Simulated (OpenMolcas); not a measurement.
# Multiconfigurational calculation, with input and output: Mn²⁺

System: Mn²⁺, among 4 point charges of −1.25 e at 2.04 Å, tetrahedron (Td), whose field is part of the energies.
Method: state-averaged SS-CASPT2, IPEA shift 0.25, imaginary shift 0.1 hartree, closed shells 3s 3p correlated, active space 5 electrons in the shell 3d, basis ANO-RCC-VDZP, DKH2 scalar Hamiltonian, spin-orbit coupling by RASSI with atomic mean-field integrals (OpenMolcas).

Summary:

- outcome: converged
- energy of the lowest spin-free term: −1159.50816 hartree
- energy of the lowest spin-orbit level: −1159.50824 hartree
- CASPT2 correlation energy: −0.3076 hartree
- largest spread among components of a term: 140.2 cm⁻¹
- lowest reference weight: 0.932
- hardware: 1 thread of Intel Xeon (Granite Rapids), 96 GiB of memory available, shared host
- wall time: 5.8 s

Remarks:

The components of ⁴T1, which symmetry makes degenerate, are split by 140 cm⁻¹ in CASPT2, and those of 8 more by over 50 cm⁻¹. This is an artefact; the levels of such states rest on averages and are uncertain by about as much. Limits: point charges lack covalency, field too small at true ligand charges.

Input file:
```
&GATEWAY
Coord
1

Mn 0.0 0.0 0.0
Basis=ANO-RCC-VDZP
Group=NoSym
NoMove
AngMom=0.0 0.0 0.0
AMFI
XField
4 Angstrom 0
1.177795 1.177795 1.177795 -1.250000
1.177795 -1.177795 -1.177795 -1.250000
-1.177795 1.177795 -1.177795 -1.250000
-1.177795 -1.177795 1.177795 -1.250000
&SEWARD
&RASSCF
FileOrb=start.orb
Symmetry=1
Spin=6
nActEl=5 0 0
Inactive=9
Ras2=5
CIRoot=1 1 1
SDav=1
CIMx=300
Iter=120 100
PrWF=0.3
OrbListing=Nothing
MaxOrb=0
>>> COPY $Project.JobIph JOB001
&RASSCF
FileOrb=start.orb
Symmetry=1
Spin=4
nActEl=5 0 0
Inactive=9
Ras2=5
CIRoot=24 24 1
SDav=24
CIMx=300
Iter=120 100
PrWF=0.3
OrbListing=Nothing
MaxOrb=0
>>> COPY $Project.JobIph JOB002
&RASSCF
FileOrb=start.orb
Symmetry=1
Spin=2
nActEl=5 0 0
Inactive=9
Ras2=5
CIRoot=75 75 1
SDav=75
CIMx=300
Iter=120 100
PrWF=0.3
OrbListing=Nothing
MaxOrb=0
>>> COPY $Project.JobIph JOB003
&RASSI
NrOfJobIphs=3 1 24 75
1
1 2 3 4 5 6 7 8 9 10 11 12 13 14 15 16 17 18 19 20 21 22 23 24
1 2 3 4 5 6 7 8 9 10 11 12 13 14 15 16 17 18 19 20 21 22 23 24 25 26 27
28 29 30 31 32 33 34 35 36 37 38 39 40 41 42 43 44 45 46 47 48 49 50 51
52 53 54 55 56 57 58 59 60 61 62 63 64 65 66 67 68 69 70 71 72 73 74 75
IphNames
JOB001
JOB002
JOB003
EJob
SpinOrbit
DIPRint=1.0
SOCoupling=1000.0
Subsets=2
Property=9
'ANGMOM' 1 'ANGMOM' 2 'ANGMOM' 3 'MLTPL  1' 1 'MLTPL  1' 2 'MLTPL  1' 3
'AMFI' 1 'AMFI' 2 'AMFI' 3
SOProperty=3
'ANGMOM' 1 'ANGMOM' 2 'ANGMOM' 3
>>> COPY JOB001 $Project.JobIph
&CASPT2
Multistate=1 1
Frozen=5
IPEA=0.25
Imaginary=0.1
MaxIter=60
WThr=0.0 0.3 0.05
PrWF=0.5
NoMix
>>> COPY JOB002 $Project.JobIph
&CASPT2
Multistate=24 1 2 3 4 5 6 7 8 9 10 11 12 13 14 15 16 17 18 19 20 21 22
23 24
NoMult
Frozen=5
IPEA=0.25
Imaginary=0.1
MaxIter=60
WThr=0.0 0.3 0.05
PrWF=0.5
NoMix
>>> COPY JOB003 $Project.JobIph
&CASPT2
Multistate=75 1 2 3 4 5 6 7 8 9 10 11 12 13 14 15 16 17 18 19 20 21 22
23 24 25 26 27 28 29 30 31 32 33 34 35 36 37 38 39 40 41 42 43 44 45 46
47 48 49 50 51 52 53 54 55 56 57 58 59 60 61 62 63 64 65 66 67 68 69 70
71 72 73 74 75
NoMult
Frozen=5
IPEA=0.25
Imaginary=0.1
MaxIter=60
WThr=0.0 0.3 0.05
PrWF=0.5
NoMix
```

The file start.orb holds starting orbitals from an earlier step. A driver script formed the levels outside the program, from RASSI's spin-orbit matrix and the CASPT2 energies (for multi-state variants, the effective Hamiltonian), averaged over the components of each term or state. The log and the time are those of the CASPT2 step.

Launched with:
```bash
OMP_NUM_THREADS=1 MOLCAS_MEM=1689 MOLCAS_PROJECT=a pymolcas a.inp > a.log  # once for each step of the input, in one work folder
```

Output (extracts):
```
--- CASPT2 ---
Orbital specifications:
      -----------------------

      Symmetry species                           1
                                                 a
      Frozen orbitals                            5
      Inactive orbitals                          4
      Active orbitals                            5
      Secondary orbitals                        20
      Deleted orbitals                           0
      Number of basis functions                 34
Type of calculation                        SS-CASPT2
      Fock operator                              state-specific
      IPEA shift                                 0.25
      Real shift                                 0.00
      Imaginary shift                            0.10
      The input orbitals will be transformed to quasi-canonical
Reference energy:       -1159.2005611636
      E2 (Non-variational):      -0.3074613946
      Shift correction:          -0.0001423276
      E2 (Variational):          -0.3076037222
      Total energy:           -1159.5081648858
      Residual norm:              0.0000002475
      Reference weight:           0.94677
      Contributions to the CASPT2 correlation energy
      Active & Virtual Only:         -0.0677964718
      One Inactive Excited:          -0.1513849435
      Two Inactive Excited:          -0.0882799793
::    CASPT2 Root  1     Total energy:  -1159.50816489
--- CASPT2 ---
Orbital specifications:
      -----------------------

      Symmetry species                           1
                                                 a
      Frozen orbitals                            5
      Inactive orbitals                          4
      Active orbitals                            5
      Secondary orbitals                        20
      Deleted orbitals                           0
      Number of basis functions                 34
Type of calculation                        SS-CASPT2
      Fock operator                              state-specific
      IPEA shift                                 0.25
      Real shift                                 0.00
      Imaginary shift                            0.10
      The input orbitals will be transformed to quasi-canonical
Reference energy:       -1159.0574263415
      E2 (Non-variational):      -0.3213584047
      Shift correction:          -0.0001794064
      E2 (Variational):          -0.3215378111
      Total energy:           -1159.3789641526
      Residual norm:              0.0000001707
      Reference weight:           0.94260
      Contributions to the CASPT2 correlation energy
      Active & Virtual Only:         -0.0738156394
      One Inactive Excited:          -0.1591052595
      Two Inactive Excited:          -0.0884375058
Reference energy:       -1159.0574263415
      E2 (Non-variational):      -0.3215730544
      Shift correction:          -0.0001751834
      E2 (Variational):          -0.3217482379
      Total energy:           -1159.3791745794
      Residual norm:              0.0000001119
      Reference weight:           0.94259
      Contributions to the CASPT2 correlation energy
      Active & Virtual Only:         -0.0739111483
      One Inactive Excited:          -0.1592057206
      Two Inactive Excited:          -0.0884561855
::    CASPT2 Root  1     Total energy:  -1159.37896415
::    CASPT2 Root  2     Total energy:  -1159.37917458
::    CASPT2 Root  3     Total energy:  -1159.37924176
::    CASPT2 Root  4     Total energy:  -1159.37706806
::    CASPT2 Root  5     Total energy:  -1159.37781554
::    CASPT2 Root  6     Total energy:  -1159.37785248
::    CASPT2 Root  7     Total energy:  -1159.37782494
::    CASPT2 Root  8     Total energy:  -1159.37782572
::    CASPT2 Root  9     Total energy:  -1159.37788162
::    CASPT2 Root 10     Total energy:  -1159.36398339
::    CASPT2 Root 11     Total energy:  -1159.36396150
::    CASPT2 Root 12     Total energy:  -1159.36359498
::    CASPT2 Root 13     Total energy:  -1159.35191632
::    CASPT2 Root 14     Total energy:  -1159.35190131
::    CASPT2 Root 15     Total energy:  -1159.35187565
::    CASPT2 Root 16     Total energy:  -1159.35188297
::    CASPT2 Root 17     Total energy:  -1159.35199653
::    CASPT2 Root 18     Total energy:  -1159.29684699
::    CASPT2 Root 19     Total energy:  -1159.29452351
::    CASPT2 Root 20     Total energy:  -1159.29451525
::    CASPT2 Root 21     Total energy:  -1159.29508984
::    CASPT2 Root 22     Total energy:  -1159.29531347
::    CASPT2 Root 23     Total energy:  -1159.29530937
::    CASPT2 Root 24     Total energy:  -1159.29467474
--- CASPT2 ---
Orbital specifications:
      -----------------------

      Symmetry species                           1
                                                 a
      Frozen orbitals                            5
      Inactive orbitals                          4
      Active orbitals                            5
      Secondary orbitals                        20
      Deleted orbitals                           0
      Number of basis functions                 34
Type of calculation                        SS-CASPT2
      Fock operator                              state-specific
      IPEA shift                                 0.25
      Real shift                                 0.00
      Imaginary shift                            0.10
      The input orbitals will be transformed to quasi-canonical
Reference energy:       -1158.9965940214
      E2 (Non-variational):      -0.3220153199
      Shift correction:          -0.0001780144
      E2 (Variational):          -0.3221933343
      Total energy:           -1159.3187873557
      Residual norm:              0.0000006017
      Reference weight:           0.94232
      Contributions to the CASPT2 correlation energy
      Active & Virtual Only:         -0.0720523566
      One Inactive Excited:          -0.1675890299
      Two Inactive Excited:          -0.0823739333
Reference energy:       -1158.9965940214
      E2 (Non-variational):      -0.3220054903
      Shift correction:          -0.0001784734
      E2 (Variational):          -0.3221839637
      Total energy:           -1159.3187779851
      Residual norm:              0.0000005994
      Reference weight:           0.94232
      Contributions to the CASPT2 correlation energy
      Active & Virtual Only:         -0.0720467334
      One Inactive Excited:          -0.1675888814
      Two Inactive Excited:          -0.0823698755
::    CASPT2 Root  1     Total energy:  -1159.31878736
::    CASPT2 Root  2     Total energy:  -1159.31877799
::    CASPT2 Root  3     Total energy:  -1159.31877544
::    CASPT2 Root  4     Total energy:  -1159.31863046
::    CASPT2 Root  5     Total energy:  -1159.31862303
::    CASPT2 Root  6     Total energy:  -1159.31843166
::    CASPT2 Root  7     Total energy:  -1159.31806322
::    CASPT2 Root  8     Total energy:  -1159.31735078
::    CASPT2 Root  9     Total energy:  -1159.31956656
::    CASPT2 Root 10     Total energy:  -1159.31959377
::    CASPT2 Root 11     Total energy:  -1159.31948445
::    CASPT2 Root 12     Total energy:  -1159.31738532
::    CASPT2 Root 13     Total energy:  -1159.31735483
::    CASPT2 Root 14     Total energy:  -1159.30852513
::    CASPT2 Root 15     Total energy:  -1159.30816118
::    CASPT2 Root 16     Total energy:  -1159.30814405
::    CASPT2 Root 17     Total energy:  -1159.30742344
::    CASPT2 Root 18     Total energy:  -1159.30748283
::    CASPT2 Root 19     Total energy:  -1159.30202207
::    CASPT2 Root 20     Total energy:  -1159.30200382
::    CASPT2 Root 21     Total energy:  -1159.30179785
::    CASPT2 Root 22     Total energy:  -1159.30118028
::    CASPT2 Root 23     Total energy:  -1159.29747426
::    CASPT2 Root 24     Total energy:  -1159.29739791
::    CASPT2 Root 25     Total energy:  -1159.29747222
::    CASPT2 Root 26     Total energy:  -1159.28141821
::    CASPT2 Root 27     Total energy:  -1159.28141804
::    CASPT2 Root 28     Total energy:  -1159.28139995
::    CASPT2 Root 29     Total energy:  -1159.28094253
::    CASPT2 Root 30     Total energy:  -1159.28094571
```

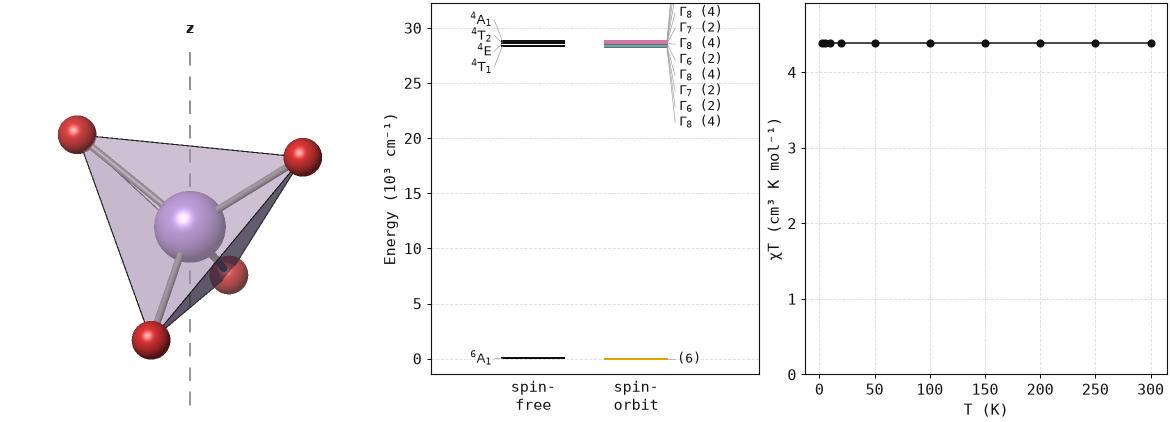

**Figure 1.** Mn²⁺ (3d⁵) among 4 point charges of −1.25 e at 2.04 Å, arranged as: tetrahedron (Td), with its levels and susceptibility. Labels give the representation in O, Td, D4 or D3 as the site allows (double group for half-integer spin) where it could be assigned and, in brackets, the degeneracy; spin-free states, where drawn, share the zero of the spin-orbit levels. Powder susceptibility by Van Vleck's formula. The ground level is 6-fold degenerate, 100 % from states of spin multiplicity 6. The next level lies at 28,300 cm⁻¹ (Γ₈). The lowest spin-free state is ⁶A₁, from the free-ion S term. χT is 4.39 cm³ K mol⁻¹ at 2 K and 4.39 at 300 K, an effective moment of 5.92 μB.
